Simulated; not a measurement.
# Charge state −1 of Nb_Si in SiC (F-43m)

One charge state (−1) of a substitutional impurity in SiC (F-43m), run in a cell of 54 host atoms with 1 Si taken out and 1 Nb put in.

Method: plane-wave PAW DFT, r2SCAN; relaxation and single points of a defect supercell at fixed charge in a uniform background.

## Step 1: The starting structure

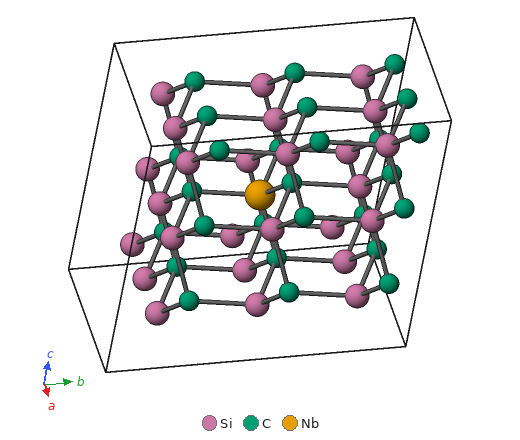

The cell as given, slightly off an axis (silicon pink, carbon teal, niobium orange).

The cell holds 54 atoms: 26 Si, 27 C and 1 Nb. Cell: a = 9.242 Å, b = 9.242 Å, c = 9.242 Å, α = 60.0°, β = 60.0°, γ = 60.0°. It derives from SiC (space group F-43m). Nearest the centre at fractional (0.333, 0.667, 0.667): Nb35 at 0.00 Å, C30 at 1.89 Å, C34 at 1.89 Å, C36 at 1.89 Å, C18 at 1.89 Å, Si25 at 3.08 Å, Si23 at 3.08 Å, Si13 at 3.08 Å. The cell carries charge −1.

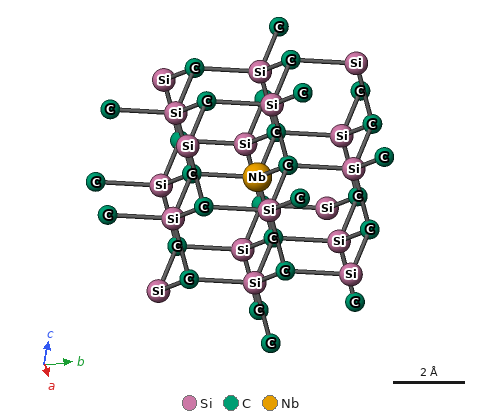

The atoms within 5 Å of the centre.

Structure file:

```xyz
54
Lattice="0.0000 6.5349 6.5349 6.5349 0.0000 6.5349 6.5349 6.5349 0.0000" Properties=species:S:1:pos:R:3 pbc="T T T"
Si    0.0000    0.0000    0.0000
C     1.0891    1.0891    1.0891
Si    2.1783    2.1783    0.0000
C     3.2674    3.2674    1.0891
Si    4.3566    4.3566    0.0000
C     5.4457    5.4457    1.0891
Si    2.1783    0.0000    2.1783
C     3.2674    1.0891    3.2674
Si    4.3566    2.1783    2.1783
C     5.4457    3.2674    3.2674
Si    6.5349    4.3566    2.1783
C     7.6240    5.4457    3.2674
Si    4.3566    0.0000    4.3566
C     5.4457    1.0891    5.4457
Si    6.5349    2.1783    4.3566
C     7.6240    3.2674    5.4457
Si    8.7132    4.3566    4.3566
C     9.8023    5.4457    5.4457
Si    0.0000    2.1783    2.1783
C     1.0891    3.2674    3.2674
Si    2.1783    4.3566    2.1783
C     3.2674    5.4457    3.2674
Si    4.3566    6.5349    2.1783
C     5.4457    7.6240    3.2674
Si    2.1783    2.1783    4.3566
C     3.2674    3.2674    5.4457
Si    4.3566    4.3566    4.3566
C     5.4457    5.4457    5.4457
Si    6.5349    6.5349    4.3566
C     7.6240    7.6240    5.4457
Si    4.3566    2.1783    6.5349
C     5.4457    3.2674    7.6240
Si    6.5349    4.3566    6.5349
C     7.6240    5.4457    7.6240
Nb    8.7132    6.5349    6.5349
C     9.8023    7.6240    7.6240
Si    0.0000    4.3566    4.3566
C     1.0891    5.4457    5.4457
Si    2.1783    6.5349    4.3566
C     3.2674    7.6240    5.4457
Si    4.3566    8.7132    4.3566
C     5.4457    9.8023    5.4457
Si    2.1783    4.3566    6.5349
C     3.2674    5.4457    7.6240
Si    4.3566    6.5349    6.5349
C     5.4457    7.6240    7.6240
Si    6.5349    8.7132    6.5349
C     7.6240    9.8023    7.6240
Si    4.3566    4.3566    8.7132
C     5.4457    5.4457    9.8023
Si    6.5349    6.5349    8.7132
C     7.6240    7.6240    9.8023
Si    8.7132    8.7132    8.7132
C     9.8023    9.8023    9.8023
```

Known beforehand: the electronic dielectric constant, 7.06, and the static one, 10.43, computed on the host (DFPT, PBEsol, on the r2SCAN cell), and a cell off the functional's own equilibrium shifts the ionic part.

The cell's shortest repeat is 9.2 Å.

## Step 2: Relaxation, r2SCAN

Each atom starts 0.05 Å or so off its site in a random direction: a symmetric start keeps its symmetry, and would miss off-centre moves and Jahn–Teller distortions. Forces are taken on a 2×2×2 shifted mesh. The cell holds 1 electron more than the neutral one, with a uniform background that keeps it neutral on the whole.

File qm1.relax/input.yaml:

```yaml
crystal:
  lattice:
    - [0.0, 2.17829624, 2.17829624]
    - [2.17829624, 0.0, 2.17829624]
    - [2.17829624, 2.17829624, 0.0]
  atoms:
    - { symbol: Si, position: [0.0, 0.0, 0.0] }
    - { symbol: C, position: [0.25, 0.25, 0.25] }
  supercell: [3, 3, 3]
  defects: [{ substitution: { at: 34, symbol: Nb } }]
total_charge: -1
basis:
  ecutwfc: 500
  xc_grid: 2
hamiltonian:
  xc: r2scan
  pseudopotentials: { kind: paw, paw: { folder: soft_1 } }
kpoints:
  mp_grid: { grid: [2, 2, 2], shift: [0.5, 0.5, 0.5] }
scf:
  occupations: { method: fixed }
  max_iter: 80
output:
  forces: true
  charged_corrections: { epsilon: 7.06, static_epsilon: 10.43 }
relax:
  f_tol: 0.02
  max_steps: 80
  random_displacement: { amplitude: 0.05, seed: 212 }
checkpoint:
  write: "../qm1.relax.run"
  compress: false
  write_wavefunctions: true
  write_every: 100000
```

Run with:

```bash
dft run input.yaml --threads 4 --pin off --max-ram 7536MiB --backend cpu --events-out ev --progress --plain --runs-dir out
```

Numbers of over 12 decimals in the logs are rounded to 6 here.

The log of the run:

```text
[... repeated set-up lines and file paths are left out, and long positions are rounded to six places ...]
Engine: dft, aarch64-unknown-linux-gnu
Pseudopotentials: kind: paw
Pseudopotential: Si, paw, valence charge 4, recommended cutoff 500 eV (meta_gga), soft_1/Si.paw
Pseudopotential: C, paw, valence charge 4, recommended cutoff 500 eV (meta_gga), soft_1/C.paw
Pseudopotential: Nb, paw, valence charge 13, recommended cutoff 500 eV (meta_gga), soft_1/Nb.paw
Functional definition: r2SCAN
  parameter k0 = 0.174
  parameter k1 = 0.065
  parameter a1 = 4.9479
  exchange = r2scan_x(k0 = k0, k1 = k1, a1 = a1)
  correlation = r2scan_c
Crystal: 54 atoms, lattice volume = 558.142 Å³
Basis set: ecut = 500 eV, 14163 PW (Γ), exchange–correlation on 144×144×144 points (8 copies of the dense FFT grid, shifted against one another)
Bands: 167, of which v1, the nominal top of the filled ones, is band 113 counted from 1 (112 counted from 0)
Symmetry: 1 space group operations
k-points: 4 of 8 (time reversal used)
Non-local potential: Si, projectors of the file, l = 0: 2, l = 1: 2, l = 2: 1
Non-local potential: C, projectors of the file, l = 0: 2, l = 1: 2, l = 2: 1
Non-local potential: Nb, projectors of the file, l = 0: 3, l = 1: 2, l = 2: 2, l = 3: 1
PAW form: soft (Blöchl's): semilocal exchange-correlation on the pseudo side does not see the compensation charge
PAW frozen core: Si, regenerated for the run's functional (the file was generated under x = pbe(κ = 0.804, μ = 0.219515), c = pbe(β = 0.066725))
PAW frozen core: C, regenerated for the run's functional (the file was generated under x = pbe(κ = 0.804, μ = 0.219515), c = pbe(β = 0.066725))
PAW frozen core: Nb, regenerated for the run's functional (the file was generated under x = pbe(κ = 0.804, μ = 0.219515), c = pbe(β = 0.066725))
PAW one-centre angular grid: Si, 302 points (default); XC on 160 Gauss nodes
PAW one-centre angular grid: C, 302 points (default); XC on 219 of its mesh's 2255 points in the sphere
PAW one-centre angular grid: Nb, 590 points (default); XC on 160 Gauss nodes
Initial density: superposition of atomic densities (chi_scale 0.1, normalization cell, long waves kept (reshape's long-wave potential 0.13 eV rms))
Initial wavefunctions: pseudopotential atomic-orbital guess
Functional: x = r2scan, c = r2scan; τ floored in thin density (d = 2e-4 eV/Å³)
SCF iter   1: F=—  HF=-28001.365813 eV  |F-HF|=—  |Δ(HF+E_count)|=         —  Δρ=1.33e-1  dr2=1.21e2  dr2_τ=1.43e1  ethr=3.10e-3  ⟨swp⟩=5.0  Hψ=2321  notcnv=0  defer=208
preconditioner: auto → Resta (q_TF=auto, 2.347 Å⁻¹)  ε∞=4.0  [insulator: Δε(μ)=0.103 eV  Ē_g=13.342 eV  n_scr=112 (ndim 8)  ℏωp=23.2 eV  f_vac=0.000  ε∞_Penn≈4.0]
SCF iter   2: F=—  HF=-27971.488996 eV  |F-HF|=—  |Δ(HF+E_count)|=    2.99e1  Δρ=4.91e-2  dr2=1.27e1  dr2_τ=1.43e0  ethr=3.10e-3  ⟨swp⟩=3.8  Hψ=1581  notcnv=0  defer=200
SCF iter   3: F=—  HF=-27971.975910 eV  |F-HF|=—  |Δ(HF+E_count)|=   4.87e-1  Δρ=1.85e-2  dr2=1.27e0  dr2_τ=5.98e-2  ethr=3.10e-3  ⟨swp⟩=2.8  Hψ=1060  notcnv=0  defer=201
SCF iter   4: F=—  HF=-27972.310548 eV  |F-HF|=—  |Δ(HF+E_count)|=   3.35e-1  Δρ=6.09e-3  dr2=5.76e-1  dr2_τ=5.95e-2  ethr=5.62e-4  ⟨swp⟩=4.0  Hψ=950  notcnv=0  defer=208
SCF iter   5: F=—  HF=-27972.228087 eV  |F-HF|=—  |Δ(HF+E_count)|=   8.25e-2  Δρ=1.22e-3  dr2=7.47e-3  dr2_τ=1.01e-3  ethr=2.55e-4  ⟨swp⟩=3.8  Hψ=1007  notcnv=0  defer=208
SCF iter   6: F=—  HF=-27972.229178 eV  |F-HF|=—  |Δ(HF+E_count)|=   1.09e-3  Δρ=3.41e-4  dr2=6.41e-4  dr2_τ=7.08e-5  ethr=3.31e-6  ⟨swp⟩=3.0  Hψ=935  notcnv=0  defer=208
SCF iter   7: F=—  HF=-27972.229386 eV  |F-HF|=—  |Δ(HF+E_count)|=   2.08e-4  Δρ=9.04e-5  dr2=4.26e-5  dr2_τ=4.06e-6  ethr=2.83e-7  ⟨swp⟩=2.0  Hψ=870  notcnv=0  defer=208
SCF iter   8: F=-27972.229392 eV  HF=-27972.229392 eV  |F-HF|=5.20e-7  |Δ(HF+E_count)|=   6.41e-6  Δρ=2.33e-5  dr2=2.98e-6  dr2_τ=2.66e-7  ethr=4.42e-9  ⟨swp⟩=5.0  Hψ=2280  notcnv=0
SCF 1 converged in 8 iterations: F = -27972.229392 eV  dr2 = 2.98e-6
  greatest PAW one-centre occupation: 1.001 electrons in one spin orbital (limit 2), on the Nb atom at site 34 (counted from 0), in its partial waves of l = 0
relax step   1: F+E_penalty+E_count = -27972.22939185 eV  Δ(F+E_penalty+E_count) = +0.000e0 eV  max|allowed force component| = 4.017e0 eV/Å  Δτ_max = 0.0000 Å  (8 SCF iters, dr2 threshold 1.00e-5 eV, accepted)
[... the SCF cycles and remarks between the steps are left out from here to the last step ...]
relax step   2: F+E_penalty+E_count = -27974.76533659 eV  Δ(F+E_penalty+E_count) = -2.536e0 eV  max|allowed force component| = 1.091e0 eV/Å  Δτ_max = 0.1412 Å  (6 SCF iters, dr2 threshold 1.00e-4 eV, accepted)
relax step   3: F+E_penalty+E_count = -27975.23616085 eV  Δ(F+E_penalty+E_count) = -4.708e-1 eV  max|allowed force component| = 2.193e-1 eV/Å  Δτ_max = 0.0548 Å  (7 SCF iters, dr2 threshold 7.44e-5 eV, accepted)
relax step   4: F+E_penalty+E_count = -27975.22322937 eV  Δ(F+E_penalty+E_count) = +1.293e-2 eV  max|allowed force component| = 4.789e-1 eV/Å  Δτ_max = 0.0746 Å  (6 SCF iters, dr2 threshold 3.01e-6 eV, rejected (line search))
relax step   5: F+E_penalty+E_count = -27975.24076467 eV  Δ(F+E_penalty+E_count) = -4.604e-3 eV  max|allowed force component| = 2.941e-2 eV/Å  Δτ_max = 0.0221 Å  (7 SCF iters, accepted)
SCF iter   1: F=—  HF=-27975.240559 eV  |F-HF|=—  |Δ(HF+E_count)|=         —  Δρ=1.92e-4  dr2=1.23e-4  dr2_τ=1.17e-3  ethr=5.76e-7  ⟨swp⟩=5.0  Hψ=1343  notcnv=0  defer=208
SCF iter   2: F=—  HF=-27975.241102 eV  |F-HF|=—  |Δ(HF+E_count)|=   5.43e-4  Δρ=1.14e-4  dr2=3.64e-5  dr2_τ=3.20e-6  ethr=5.44e-8  ⟨swp⟩=2.0  Hψ=1152  notcnv=0  defer=203
SCF iter   3: F=—  HF=-27975.240862 eV  |F-HF|=—  |Δ(HF+E_count)|=   2.40e-4  Δρ=3.69e-5  dr2=1.84e-5  dr2_τ=1.99e-6  ethr=1.61e-8  ⟨swp⟩=2.0  Hψ=932  notcnv=0  defer=188
SCF iter   4: F=—  HF=-27975.240860 eV  |F-HF|=—  |Δ(HF+E_count)|=   1.69e-6  Δρ=1.03e-5  dr2=1.21e-6  dr2_τ=1.35e-7  ethr=8.13e-9  ⟨swp⟩=2.0  Hψ=928  notcnv=0  defer=188
SCF iter   5: F=-27975.240860 eV  HF=-27975.240860 eV  |F-HF|=2.51e-8  |Δ(HF+E_count)|=   4.62e-8  Δρ=3.50e-6  dr2=5.09e-8  dr2_τ=3.40e-9  ethr=4.42e-11  ⟨swp⟩=4.0  Hψ=2309  notcnv=0
SCF 6 converged in 5 iterations: F = -27975.240860 eV  dr2 = 5.09e-8
relax step   6: F+E_penalty+E_count = -27975.24085994 eV  Δ(F+E_penalty+E_count) = -9.527e-5 eV  max|allowed force component| = 5.098e-3 eV/Å  Δτ_max = 0.0040 Å  (5 SCF iters, accepted)
NSCF: frozen V_eff on 4 k-points
the band table was solved once a step of the walk had ended and its energy, with any forces and stress, was formed, with the checks that follow a solve (3844 applications of the Hamiltonian). They found nothing against the state; [...]
iter 1 solved again at ethr=2.25e-11 eV; its pass at ethr=3.10e-3 eV (dr2=5.09e-8 eV) is discarded
SCF iter   1: F=—  HF=-27975.240860 eV  |F-HF|=—  |Δ(HF+E_count)|=         —  Δρ=3.50e-6  dr2=5.09e-8  dr2_τ=3.40e-9  ethr=2.25e-11  ⟨swp⟩=1.0  Hψ=1868  notcnv=0
SCF iter   2: F=-27975.240860 eV  HF=-27975.240860 eV  |F-HF|=1.08e-8  |Δ(HF+E_count)|=   2.08e-8  Δρ=2.15e-6  dr2=2.01e-8  dr2_τ=9.10e-10  ethr=2.25e-11  ⟨swp⟩=3.2  Hψ=1589  notcnv=0
SCF 7 converged in 2 iterations: F = -27975.240860 eV  dr2 = 2.01e-8
NSCF: frozen V_eff on 4 k-points
the band table was solved once a step of the walk had ended and its energy, with any forces and stress, was formed, with the checks that follow a solve (2500 applications of the Hamiltonian). They found nothing against the state; [...]
SCF converged after 2 iterations
Free energy (F): -27975.240860 eV
Harris-Foulkes:  -27975.240860 eV  (|F-HF|=1.08e-8)
Internal energy: -27975.240860 eV  (E = F + TS)
E sigma→0 (E₀):  -27975.240860 eV
Fermi energy:    11.998218 eV
--- Per-component energies (eV) ---
  E_band       = 568.439818
  E_kinetic    = 3973.850315
  E_local      = -3738.593128  (includes V_loc(G=0)·N_el)
  E_nonlocal   = 1266.488610
  E_hartree    = 1325.831102
  E_xc         = -2859.705122
  E_vxc        = -3372.193596  (∫ρ·V_xc dr)
  E_paw        = -19320.941793  (= ΣΔE_a)
  E_vpaw       = -373.797370  (= ΣTr[D̂ρ^β])
  E_aug_tail   = 0.000402  (compensation charges beyond the density's cutoff)
  E_vtau       = 161.023127  (kinetic-family band-sum trace: ∫τ·v_τ [+ j·A + Jᵃ·Aᵃ] dr)
  E_ewald      = -8619.322660
  E_core_change = -2.848586  (= ΣΔE_core)
  E_smearing   = -0.000000  (= −TS)
  E_closure    = -0.000000  (closes the sum)
  E_deformation_potential = -18.470012  (in the stress; not in F)
  Σ components = -27975.240860   (vs F -27975.240860, Δ=0.00e0)
--- Forces (eV/Å), atoms counted from 1 ---
  atom   1  Si    -0.00098529    -0.00041989    -0.00051395
  atom   2  C     -0.00030770     0.00090195    -0.00002771
  [... 2 atoms left out ...]
  atom   5  Si    -0.00176972     0.00185976    -0.00067229
  [... 7 atoms left out ...]
  atom  13  Si     0.00018497    -0.00265678     0.00127914
  [... 4 atoms left out ...]
  atom  18  C      0.00070587    -0.00069507    -0.00114586
  [... 4 atoms left out ...]
  atom  23  Si     0.00193494    -0.00007450    -0.00215190
  [... 6 atoms left out ...]
  atom  30  C     -0.00079800    -0.00180443    -0.00420834
  atom  31  Si     0.00001923    -0.00107550     0.00292458
  [... 2 atoms left out ...]
  atom  34  C      0.00500983     0.00258762     0.00326980
  atom  35  Nb    -0.00359658    -0.00328536    -0.00037002
  atom  36  C      0.00148079    -0.00398177     0.00259602
  [... 16 atoms left out ...]
  atom  53  Si    -0.00072305     0.00185961     0.00121074
  [... 1 atom left out ...]
  max |Σ_I F_I| component: 4.58e-3 eV/Å
--- Charged-cell corrections in eV (Makov–Payne, q = -1.000 e, ε = 10.430) ---
  F (periodic)     = -27975.240860  (uncorrected; the corrections below are reported, never added to it)
  E_corr1          = +0.242156  (monopole, q²α_M/2εL)
  F Makov-Payne    = -27974.998704  (F + E_corr1; no measured alignment; for a localised charge, not one spread in a band: unchecked)
  no potential alignment in this run, which stands beside a crystal: run the host's input off dft write-host-input, and read the two finished runs by dft place-levels (neither reads a slab, a wire or a sheet, whose cell leaves a vacuum)
--- Band table (eV) ---
  k-point 0: bands = ["-45.9580", "-21.6006", "-21.5265", "-21.4234", [... 159 left out ...] "18.3675", "18.3680", "18.6253", "18.7974"]
  k-point 1: bands = ["-45.9580", "-21.6006", "-21.5265", "-21.4234", [... 159 left out ...] "18.3000", "18.3539", "18.3947", "18.4268"]
  [... further k-points left out ...]
--- Relaxed structure (6 steps of the walk, 5 accepted, 0 SCFs on fresh bases) ---
  F+E_penalty+E_count = -27975.24085994 eV   max|allowed force component| = 5.098e-3 eV/Å
  atoms:
    - { symbol: Si, position: [-0.001034, 0.000544, 0.000322] }
    - { symbol: C, position: [0.082933, 0.083565, 0.083366] }
    [... 2 atoms left out ...]
    - { symbol: Si, position: [-0.002177, 0.002112, 0.666346] }
    [... 7 atoms left out ...]
    - { symbol: Si, position: [-0.001925, 0.666043, 0.001452] }
    [... 4 atoms left out ...]
    - { symbol: C, position: [0.065810, 0.754939, 0.755927] }
    [... 4 atoms left out ...]
    - { symbol: Si, position: [0.332255, 0.004479, 0.666800] }
    [... 6 atoms left out ...]
    - { symbol: C, position: [0.420262, 0.400596, 0.755902] }
    - { symbol: Si, position: [0.331986, 0.666637, 0.004394] }
    [... 2 atoms left out ...]
    - { symbol: C, position: [0.422169, 0.756833, 0.394863] }
    - { symbol: Nb, position: [0.338237, 0.673064, 0.663362] }
    - { symbol: C, position: [0.423719, 0.758331, 0.759530] }
    [... 16 atoms left out ...]
    - { symbol: Si, position: [0.669813, 0.666893, 0.666801] }
    [... 1 atom left out ...]
```

Elapsed: 2.8 min, on 4 threads of Arm Neoverse V1, shared host; peak memory 2.9 GiB.

Relaxation path:

| step | energy less that of the first step (eV) | largest force component (eV/Å) |
| --- | --- | --- |
| 1 | 0.0000 | 4.0170 |
| 2 | -2.5359 | 1.0912 |
| 3 | -3.0068 | 0.2193 |
| 4 | -2.9938 | 0.4789 |
| 5 | -3.0114 | 0.0294 |
| 6 | -3.0115 | 0.0051 |

Relaxation step 4 was tried and not accepted.

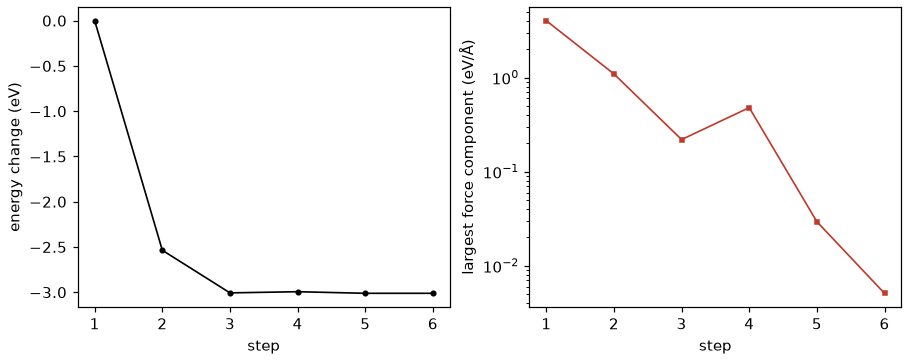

Energy and largest force along the relaxation.

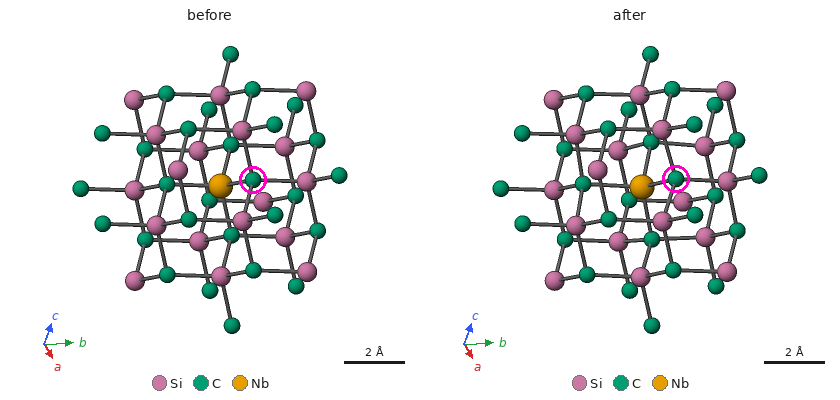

Before and after: the atoms that start within 5 Å of the centre. C36, which moves most, is ringed if it is among them.

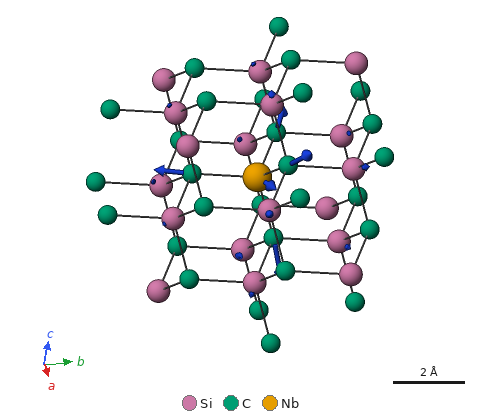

Displacements in the relaxation from the typed sites near the centre, exaggerated, the mean shift taken out; the longest in the cell stands for 0.19 Å.

The atoms that moved most (Å, from the sites as typed, ahead of the random displacement, the mean shift of all atoms taken out):

| atom | dx | dy | dz | length |
| --- | --- | --- | --- | --- |
| C36 | 0.112 | 0.113 | 0.100 | 0.188 |
| C34 | -0.102 | -0.102 | 0.080 | 0.165 |
| C18 | 0.067 | -0.071 | -0.083 | 0.128 |
| C30 | -0.071 | 0.066 | -0.082 | 0.127 |
| Nb35 | 0.016 | 0.015 | 0.074 | 0.077 |
| Si31 | 0.024 | 0.024 | -0.009 | 0.035 |
| Si23 | 0.026 | -0.002 | 0.022 | 0.034 |
| Si53 | -0.002 | 0.026 | 0.022 | 0.034 |

The largest force component ends at 0.0051 eV/Å, within the tolerance of 0.02 eV/Å. The energy fell by 3.01 eV, counted from the randomly displaced start.

Neighbours of Nb35 at the end:

| atom | distance (Å) |
| --- | --- |
| C36 | 2.015 |
| C34 | 2.028 |
| C18 | 2.057 |
| C30 | 2.057 |
| Si23 | 3.051 |
| Si53 | 3.052 |
| Si21 | 3.066 |
| Si51 | 3.066 |
| Si31 | 3.094 |
| Si5 | 3.094 |
| Si47 | 3.095 |

(Part 1 of 2 ends here.)

[Logs are printed without paths, hosts, clocks, repeated set-up lines and the standing remarks that a program may print on its own settings, such as how far it seeks lower states.]

[Hosts, paths, dates, database ids (printed as entryN), source tags and the programs' standing remarks are cut or masked in the printed files.]

[A defect's name tells the site on which it was built; relaxed atoms can leave that site.]

[For some hosts the program warned that the k-mesh of the response run may be too coarse for force constants and the static dielectric constant; such warnings are not shown here.]
